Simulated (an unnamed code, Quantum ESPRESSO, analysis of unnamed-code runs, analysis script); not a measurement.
# N_i in AlN (P6_3mc): one cell, two programs (unnamed code and Quantum ESPRESSO), part 2 of 2

How far apart do two plane-wave programs put the levels and formation energies of N_i in AlN (P6_3mc)? Both take a cell of 72 host atoms with 1 N put in.

The unnamed code and Quantum ESPRESSO ; two programs on one cell.

So far: The starting structure; the unnamed code: the charge states.

**3. Quantum ESPRESSO: the charge states**

Level of this step: Quantum ESPRESSO plane-wave DFT, PBEsol, GBRV 1.5 PBEsol potentials; relaxation of all atoms of a defect supercell at fixed charge in a uniform background (Quantum ESPRESSO).

Each charge needs its own total energy at its own relaxed structure. Quantum ESPRESSO starts from the structures that the unnamed code relaxed in the same cell. A uniform background keeps charged cells neutral.

Method: Quantum ESPRESSO plane-wave DFT, PBEsol, GBRV 1.5 PBEsol potentials. One state in full; the table below says how the others differ.

The input, pw.in:

```
&CONTROL
  calculation = 'relax'
  prefix = 'pwscf'
  outdir = './tmp'
  pseudo_dir = './pseudo'
  tprnfor = .true.
  disk_io = 'low'
  nstep = 70
  forc_conv_thr = 0.00078
  etot_conv_thr = 0.0001
/
&SYSTEM
  ibrav = 0
  nat = 73
  ntyp = 2
  ecutwfc = 40
  ecutrho = 324
  nbnd = 152
  occupations = 'fixed'
  tot_charge = -3
  nosym = .true.
/
&ELECTRONS
  conv_thr = 7d-08
  electron_maxstep = 100
  mixing_beta = 0.5
/
&IONS
  ion_dynamics = 'bfgs'
/
ATOMIC_SPECIES
Al    26.9815 al_pbesol_v1.uspp.F.UPF
N     14.0070 n_pbesol_v1.2.uspp.F.UPF
CELL_PARAMETERS angstrom
   9.3449669604   -0.0000000009    0.0000000000
  -4.6724836302    8.0929788684    0.0000000000
   0.0000000000    0.0000000000    9.9778324024
ATOMIC_POSITIONS crystal
Al     0.2230998283    0.1105297495    0.2501831331
Al     0.1119391707    0.2217950179    0.4959431011
[... 30 atom lines left out ...]
Al     0.5646977748    0.4629298231    0.2632075061
Al     0.4651477374    0.5663397881    0.4865824488
N      0.5391549101    0.4115228930    0.4579585091
N      0.4345214988    0.5505787277    0.1790133316
[... 4 atom lines left out ...]
Al     0.5645747114    0.7692535515    0.2628223511
[... 1 atom line left out ...]
N      0.5388417664    0.7951756594    0.4570848880
[... 14 atom lines left out ...]
Al     0.7678492396    0.5655865032    0.4869849174
[... 1 atom line left out ...]
N      0.7827829984    0.5506598697    0.1793827038
[... 4 atom lines left out ...]
Al     0.8708050917    0.7689062107    0.2631734862
Al     0.7674845008    0.8685044184    0.4865740833
N      0.9220746860    0.7941107084    0.4581295894
[... 5 atom lines left out ...]
N      0.6664545102    0.6673443615    0.3597864536
K_POINTS crystal
1
0.25 0.25 0.25 1.0
```

The input, pp_potential.in:

```
&INPUTPP
  prefix = 'pwscf'
  outdir = './tmp'
  filplot = 'potential.dat'
  plot_num = 11
/
&PLOT
  nfile = 1
  filepp(1) = 'potential.dat'
  iflag = 3
  output_format = 6
  fileout = 'potential.cube'
/
```

Command:

```
$ OMP_NUM_THREADS=1 mpirun -n 8 pw.x -in pw.in > pw.out
$ OMP_NUM_THREADS=1 mpirun -n 8 pp.x -in pp_potential.in > pp_potential.out
```

The program printed:

```text
[shortened: banners, details of potentials and solvers, and blank lines are left out]
     one sub-group per band group will be used
     scalapack distributed-memory algorithm (size of sub-group:  2*  2 procs)
     bravais-lattice index     =            0
     lattice parameter (alat)  =      17.6594  a.u.
     unit-cell volume          =    5092.3586 (a.u.)^3
     number of atoms/cell      =           73
     number of atomic types    =            2
     number of electrons       =       296.00
     number of Kohn-Sham states=          152
     kinetic-energy cutoff     =      40.0000  Ry
     charge density cutoff     =     324.0000  Ry
     scf convergence threshold =      7.0E-08
     mixing beta               =       0.5000
     number of iterations used =            8  plain     mixing
     energy convergence thresh.=      1.0E-04
     force convergence thresh. =      7.8E-04
     Exchange-correlation= SLA  PW   PSX  PSC
                           (   1   4  10   8   0   0   0)
[...]
new trust radius        =       0.0018978265 bohr
[...]
ATOMIC_POSITIONS (crystal)
Al               0.2230962308        0.1105329683        0.2501942772
[...]
Self-consistent Calculation
[...]
k = 0.2500 0.4330 0.2341 ( 21770 PWs)   bands (ev):
    -7.9365  -7.6341  -7.5955  -7.4238  -7.1661  -7.1401  -6.7747  -6.6934
[...]
highest occupied, lowest unoccupied level (ev):     8.8754   11.9185
!    total energy              =    -988.62477069 Ry
[...]
convergence has been achieved in   6 iterations
     Forces acting on atoms (cartesian axes, Ry/au):
     atom    1 type  1   force =     0.00001254   -0.00000569    0.00005058
[...]
Total force =     0.001022     Total SCF correction =     0.000018
[...]
bfgs converged in   3 scf cycles and   2 bfgs steps
[...]
End of BFGS Geometry Optimization
     Final energy             =    -988.6247706948 Ry
[...]
ATOMIC_POSITIONS (crystal)
Al               0.2230947420        0.1105344070        0.2501999709
[...]
JOB DONE.
```

The runs, on 8 MPI ranks of Arm Neoverse V2, shared host:

```csv
charge,moment held (μB),k-points,occupations,outcome,force calls,largest force component (eV/Å)
−3,no spin,"one point at (¼, ¼, ¼)",fixed,converged,3,0.010
−1,no spin,"one point at (¼, ¼, ¼)",0.01 eV wide,converged,2,0.013
+1,no spin,"one point at (¼, ¼, ¼)",0.01 eV wide,converged,5,0.019
−3,2,"one point at (¼, ¼, ¼)",fixed,converged,2,0.0087
−2,1,"one point at (¼, ¼, ¼)",fixed,converged,2,0.018
0,1,"one point at (¼, ¼, ¼)",fixed,converged,3,0.014
```

**4. Corrections**

A charged cell interacts with its periodic copies and the background. The energy of a point charge, screened by the host's static dielectric constant, removes the leading part. The potential at far atoms (Gaussian weight of 0.7 Å), less the host's and less the model's, gives a shift, which enters times the charge. Each program has its own host run, band edges and elemental references.

unnamed code, by state, in eV:

```csv
charge,moment (μB),"energy over the host, electrons at the valence top",point-charge term,shift at far sites,its spread,correction
−3,0,-365.192,2.348,0.160,0.056,1.870
−1,0,-371.796,0.261,0.093,0.063,0.168
+1,0,-374.820,0.261,0.039,0.095,0.300
−3,2,-362.878,2.348,0.213,0.079,1.709
−2,1,-367.385,1.044,0.139,0.053,0.766
0,1,-373.611,0.000,0.071,0.070,0.000
```

Quantum ESPRESSO, by state, in eV:

```csv
charge,moment (μB),"energy over the host, electrons at the valence top",point-charge term,shift at far sites,its spread,correction
−3,0,-260.074,2.348,0.154,0.076,1.887
−1,0,-266.653,0.261,0.087,0.069,0.174
+1,0,-269.625,0.261,0.028,0.102,0.289
−3,2,-257.778,2.348,0.206,0.063,1.731
−2,1,-262.272,1.044,0.133,0.070,0.778
0,1,-268.458,0.000,0.064,0.077,0.000
```

**5. Side by side**

Gap and levels in eV, each from its own valence top; in brackets without the correction:

```
         program    gap         (+1/0)         (0/−1)        (−1/−2)        (−2/−3)
         unnamed  4.084  0.909 (1.209)  1.983 (1.815)  5.008 (4.411)  3.298 (2.193)
Quantum ESPRESSO  4.075  0.878 (1.167)  1.978 (1.804)  4.986 (4.382)  3.306 (2.197)
```

Formation energies in eV, Fermi level at the valence top, the exchanged atoms taken from or given to their elements:

| charge | unnamed code | Quantum ESPRESSO | difference |
| --- | --- | --- | --- |
| +1 | 3.957 | 3.966 | 0.009 |
| 0 | 4.866 | 4.844 | -0.022 |
| −1 | 6.849 | 6.822 | -0.027 |
| −2 | 11.857 | 11.808 | -0.049 |
| −3 | 15.155 | 15.114 | -0.041 |

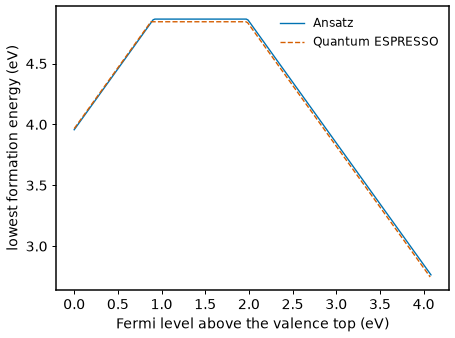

Lowest formation energy against the Fermi level, by program.

**6. Results**

```yaml
difference_in_the_gap: 0.009 eV
largest_difference_in_a_level: 0.031 eV
largest_difference_in_a_formation_energy: 0.049 eV
```

What this shows: The corrected levels differ by at most 0.031 eV, at (+1/0), the gaps by 0.009 eV and the formation energies by 0.049 eV. The unnamed code gives (+1/0) at 0.91 and (0/−1) at 1.98 eV above the valence top, in a gap of 4.08 eV (charges −3 to +1 were run). Quantum ESPRESSO gives (+1/0) at 0.88 and (0/−1) at 1.98 eV above the valence top, in a gap of 4.08 eV (charges −3 to +1 were run). From the first structures the second relaxations gained under 0.001 eV. The remarks that follow take the numbers of the unnamed code. Of the steps between neighbouring charges, (−1/−2) (5.01 eV) lies outside the gap. Where such a step puts a carrier into a host band, it costs more at these k-points than at the band edge (no band-filling term is applied), and its value means little; where the carrier stays bound, the too small gap or a large relaxation puts the step outside. The step into charge −2 lies higher than the step out of it, so by these energies that charge is never the lowest (negative-U order). At this k-point the host supercell misses the unit cell's energy on a dense mesh by 0.016 eV an atom, so the levels may move on a mesh. The largest move off an ideal site is 0.3 Å at charge −2 and 1.4 Å at +1; each charge was relaxed from one start, so a lower structure may have been missed. At charge +1 filled and empty levels lie within 0.3 eV and only the state without spin was run, so a spin-aligned state could be lower. The added atom ends up to 1.4 Å from its starting site, where the model charge stands; other sites weren't tried, so a charge may sit in a place that isn't its lowest. The potential shift scatters over the far sites; times the charge that is up to 0.24 eV, a measure of how far the corrections hold. The elemental reference is the N2 molecule, taken at 0 K, with no correction of the binding and no zero-point energy. Core time for the states listed: 51 min with the unnamed code, the first from displaced ideal sites and the others chained to it, on shared hosts. Agreement tests the programs, not the model: both share the functional (unnamed code's PAW files were made with PBE), the cell, the sampling and the correction. Limits: one k-point off the zone centre stands for the whole zone; the host was not tested for a distortion of lower energy; PBEsol makes the gap too small and tends to spread out bound carriers.

[Logs are printed without paths, hosts, clocks, repeated set-up lines and the standing remarks that a program may print on its own settings, such as how far it seeks lower states.]

[Hosts, paths, dates, database ids (printed as entryN), source tags and the programs' standing remarks are cut or masked in the printed files.]

[Where a table of states has a column of steps, it counts the stored structures, which are thinned; the runs took as many ionic steps or more.]

[For some hosts the program warned that the k-mesh of the response run may be too coarse for force constants and the static dielectric constant; such warnings are not shown here.]

[This study's Quantum ESPRESSO runs used version 7.5.]
